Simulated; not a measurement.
# Formation energy and levels of the vacancy V_F in BaSnF6 (R-3)

Wanted: the transition levels of a vacancy in BaSnF6 (R-3), from a cell of 64 host atoms with 1 F taken out.

Calculated with an electronic-structure code; place-levels on LDA runs: charge-transition levels and formation energies with image-charge correction and potential alignment at the atomic sites.

### Step 1. The starting structure

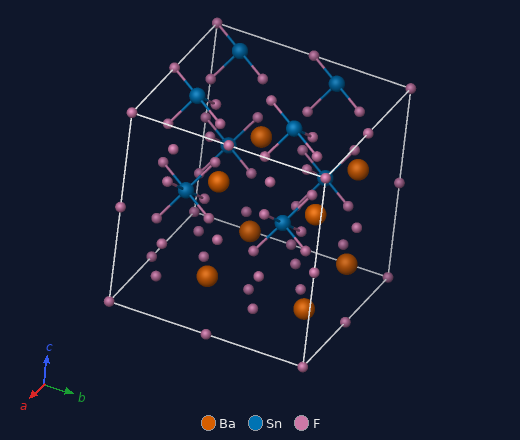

The cell as given, from a free direction (barium orange, tin blue, fluorine pink). Bonds to atoms that aren't drawn are left out. Some periodic images of atoms are drawn too.

The cell holds 63 atoms: 8 Ba, 8 Sn and 47 F. Cell: a = 9.621 Å, b = 9.621 Å, c = 9.621 Å, α = 97.2°, β = 97.2°, γ = 97.2°. It derives from BaSnF6 (space group R-3). Nearest the centre at fractional (0.634, 0.577, 0.283): Sn50 at 1.97 Å, F51 at 2.66 Å, F55 at 2.66 Å, Ba56 at 2.72 Å, F38 at 2.72 Å, F21 at 2.72 Å, F7 at 2.77 Å, Ba49 at 2.83 Å.

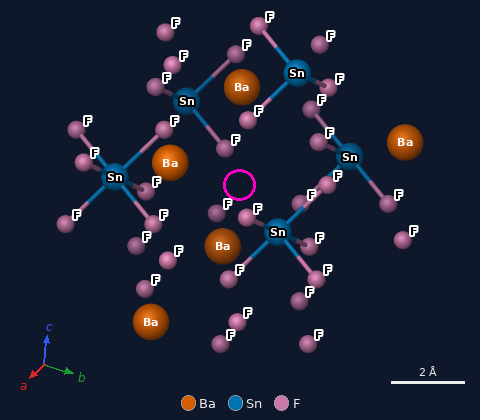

The atoms within 5 Å of the centre. A ring marks the centre wherever it is empty. Bonds to atoms that aren't drawn are left out.

The host's dielectric constants go in as inputs: (2.53, 2.53, 2.65) for the electrons alone, (8.72, 8.72, 8.58) with the ions, computed on the host (DFPT, LDA).

The cell's shortest repeat is 9.6 Å.

### Step 2. Charge states

A transition level is the Fermi level at which two charge states cost the same, so each charge needs its own total energy, at its own relaxed structure.

Each atom starts 0.03 Å or so off its site in a random direction. Forces are taken at the zone centre alone. The cell holds 1 electron more than the neutral one, with a uniform background that keeps it neutral on the whole.

One state's input; the others differ in charge, spin, start and seed, and in occupations where the table says so.

qm1.relax/input.yaml

```yaml
crystal:
  lattice:
    - [7.21726092, 4.1668875, 4.80695195]
    - [-7.21726092, 4.1668875, 4.80695195]
    - [0.0, -8.3337751, 4.80695187]
  atoms:
    - { symbol: Ba, position: [0.0, 0.0, 0.0] }
    - { symbol: Sn, position: [0.25, 0.25, 0.25] }
[... 2 atom lines left out ...]
    - { symbol: F, position: [0.42269629, 0.21671896, 0.36605105] }
[... 1 atom line left out ...]
    - { symbol: F, position: [0.36605105, 0.42269629, 0.21671896] }
[... 12 atom lines left out ...]
    - { symbol: F, position: [0.28328104, 0.63394895, 0.07730371] }
    - { symbol: F, position: [0.42269629, 0.71671896, 0.36605105] }
[... 3 atom lines left out ...]
    - { symbol: Ba, position: [0.0, 0.5, 0.5] }
[... 8 atom lines left out ...]
    - { symbol: Sn, position: [0.75, 0.25, 0.25] }
[... 3 atom lines left out ...]
    - { symbol: F, position: [0.71671896, 0.36605105, 0.42269629] }
    - { symbol: F, position: [0.86605105, 0.42269629, 0.21671896] }
    - { symbol: F, position: [0.57730371, 0.28328104, 0.13394895] }
[... 5 atom lines left out ...]
    - { symbol: F, position: [0.71671896, 0.36605105, 0.92269629] }
[... 2 atom lines left out ...]
    - { symbol: Ba, position: [0.5, 0.5, 0.0] }
    - { symbol: Sn, position: [0.75, 0.75, 0.25] }
    - { symbol: F, position: [0.78328104, 0.63394895, 0.07730371] }
    - { symbol: F, position: [0.92269629, 0.71671896, 0.36605105] }
    - { symbol: F, position: [0.71671896, 0.86605105, 0.42269629] }
    - { symbol: F, position: [0.86605105, 0.92269629, 0.21671896] }
    - { symbol: F, position: [0.57730371, 0.78328104, 0.13394895] }
    - { symbol: Ba, position: [0.5, 0.5, 0.5] }
[... 2 atom lines left out ...]
    - { symbol: F, position: [0.78328104, 0.63394895, 0.57730371] }
[... 3 atom lines left out ...]
    - { symbol: F, position: [0.57730371, 0.78328104, 0.63394895] }
  host:
    repeats: [2, 2, 2]
    atoms:
      - { symbol: Ba, position: [0.0, 0.0, 0.0] }
      - { symbol: Sn, position: [0.5, 0.5, 0.5] }
      # ... 6 more atoms of the perfect host
total_charge: -1
basis:
  ecutwfc: 420
  xc_grid: 2
hamiltonian:
  xc: lda
kpoints:
  mp_grid: { grid: [1, 1, 1] }
scf:
  occupations: { method: fixed }
  max_iter: 60
output:
  forces: true
  charged_corrections:
    epsilon: [2.53, 2.53, 2.65]
    static_epsilon: [8.72, 8.72, 8.58]
    defect_position: [0.635119, 0.58194, 0.284689]
relax:
  f_tol: 0.02
  max_steps: 80
  random_displacement: { amplitude: 0.03, seed: 2699 }
checkpoint:
  write: "../qm1.relax.run"
  compress: false
  write_wavefunctions: true
  write_every: 100000
```

Started as:

```console
$ dft run input.yaml --threads 4 --pin off --max-ram 6594MiB --backend cpu --events-out ev --progress --plain --runs-dir out
```

The relaxed structure is kept and the sampling changed to a 2×2×2 shifted mesh.

The run of this state that the levels use, under LDA:

qm1.point/input.yaml

```yaml
crystal:
  checkpoint: "../qm1.relax.run"
  host: checkpoint
total_charge: -1
basis:
  ecutwfc: 420
  xc_grid: 2
hamiltonian:
  xc: lda
kpoints:
  mp_grid: { grid: [2, 2, 2], shift: [0.5, 0.5, 0.5] }
scf:
  occupations: { method: fermi_dirac, width: 0.01 }
  max_iter: 60
output:
  forces: true
  eigenvalues: true
  charged_corrections:
    epsilon: [2.53, 2.53, 2.65]
    static_epsilon: [8.72, 8.72, 8.58]
    defect_position: [0.635119, 0.58194, 0.284689]
  eigenstates: { localisation: true }
  populations: true
  band_densities: [{ bands: [v1, v1] }, { bands: [c1, c1] }]
  write_density: true
  write_potential: true
  volumetric_format: npy
checkpoint:
  write: "../qm1.point.run"
  compress: false
  write_wavefunctions: false
  write_every: 100000
```

Started as:

```console
$ dft run input.yaml --threads 4 --pin off --max-ram 6594MiB --backend cpu --events-out ev --progress --plain --runs-dir out
```

Relaxations under LDA at the zone centre alone; times on 4 threads of Arm Neoverse V1, shared host:

| charge | moment (μB) | occupations | outcome | steps | largest displacement against the far atoms (Å) | time |
| --- | --- | --- | --- | --- | --- | --- |
| −1 | 0 | fixed | converged | 8 | 0.38 | 56 s |
| 0 | 1 | fixed | converged | 6 | 0.21 | 82 s |
| +1 | 0 | fixed | converged | 7 | 0.31 | 48 s |

Single points under LDA at a 2×2×2 shifted mesh; times on 4 threads of Arm Neoverse V1, shared host:

| charge | moment (μB) | occupations | outcome | time |
| --- | --- | --- | --- | --- |
| −1 | 0 | fermi-dirac | converged | 2 min |
| 0 | 1 | fermi-dirac | converged | 4.9 min |
| +1 | 0 | fermi-dirac | converged | 1.8 min |

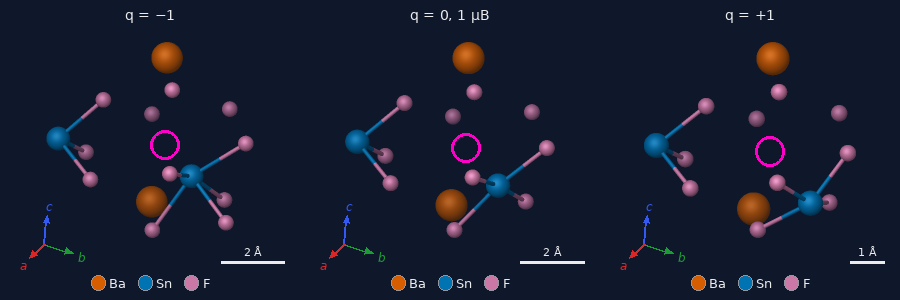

The structures near the centre after relaxation with LDA, by charge. A ring marks the centre wherever it is empty.

Distances (Å) from the ideal centre to the nearest atoms after relaxation with LDA:

| charge | moment (μB) | 1. | 2. | 3. | 4. | 5. | 6. |
| --- | --- | --- | --- | --- | --- | --- | --- |
| −1 | 0 | Sn 1.60 | F 2.57 | F 2.61 | F 2.70 | F 2.73 | F 2.76 |
| 0 | 1 | Sn 1.84 | F 2.51 | F 2.59 | F 2.61 | F 2.62 | F 2.70 |
| +1 | 0 | Sn 2.26 | F 2.41 | F 2.47 | F 2.49 | F 2.65 | F 2.67 |

### Step 3. place-levels, LDA

A charged cell interacts with its images and the background, and its potential has another zero than the host's. place-levels removes the first by a point-charge model, screened by the static dielectric constant since the ions have relaxed around the charge, and the second by comparing potentials at atoms far from the defect.

The host is a run of the defect-free crystal in the same cutoffs, grids and k-points, so that basis and sampling errors cancel in part in the differences. The host is run in a cell of 8 atoms on a matching mesh. Its band edges are searched through the zone by a band path, so the gap is smaller than, or equal to, that on the mesh. Chemical potentials are energies per atom of F (F2 molecule), run with the same functional and cutoff.

levels.point.yaml

```yaml
host:
  run: host.point.run
states: [qm1.point.run, q0_M1.point.run, qp1.point.run]
geometry_from:
  qm1.point.run: qm1.relax.run
  q0_M1.point.run: q0_M1.relax.run
  qp1.point.run: qp1.relax.run
  host.point.run: host.relax.run
chemical_potentials:
  F:
    energy: -790.693682
    dataset: <sha256 of the dataset>
```

Started as:

```console
$ dft place-levels levels.point.yaml -- --threads 4 --pin off --max-ram 6594MiB
```

Run time: 0.2 s. Hardware: 4 threads of Arm Neoverse V1, shared host.

Planned after this: the same at the relaxations' own k-points; another choice.

What does the calculation give for the gap of the host, level (plus 1/0) and level (0/minus 1)?

Of the charges placed (−1, 0 and +1), the lowest changes at 3.94 eV (+1/0) and 4.01 eV (0/−1) above the valence top, in a gap of 5.42 eV. Charges above +1 and below −1 were not placed, so these runs say nothing of levels that involve them. States placed: +1 at 0 μB; 0 at 1 μB; −1 at 0 μB. Other spin states or structures, where not listed, weren't placed.

| Quantity | Value |
| --- | --- |
| gap of the host | 5.42 eV (LDA) |
| level (plus 1/0) | 3.94 eV above the valence top |
| level (0/minus 1) | 4.01 eV above the valence top |
| lowest of the charges placed, just above the valence top (0.02 eV) | +1 |
| lowest of the charges placed, just below the conduction bottom (0.02 eV) | −1 |
| lowest formation energy at mid-gap of the charges run, elemental references | 3.65 eV |

Going from the zone centre alone to a 2×2×2 shifted mesh moves the levels that carry no band-filling term by up to 0.06 eV and formation energies against the elements by up to 0.11 eV. The program doubts the alignment of potentials for at least one state, a sign that the cell is small. Limits: LDA makes the gap too small and tends to spread out bound carriers; where a gas molecule sets a chemical potential or the host's formation energy, its binding is uncorrected; spin–orbit coupling, which can matter with heavy atoms, is left out; force components of up to 0.12 eV/Å remain in a run at the final settings.

[Logs are printed without paths, hosts, clocks, repeated set-up lines and the standing remarks that a program may print on its own settings, such as how far it seeks lower states.]

[Hosts, paths, dates, database ids (printed as entryN), source tags and the programs' standing remarks are cut or masked in the printed files.]

[Where a table of states has a column of steps, it counts the stored structures, which are thinned; the runs took as many ionic steps or more.]

[A defect's name tells the site on which it was built; relaxed atoms can leave that site.]

[For some hosts the program warned that the k-mesh of the response run may be too coarse for force constants and the static dielectric constant; such warnings are not shown here.]
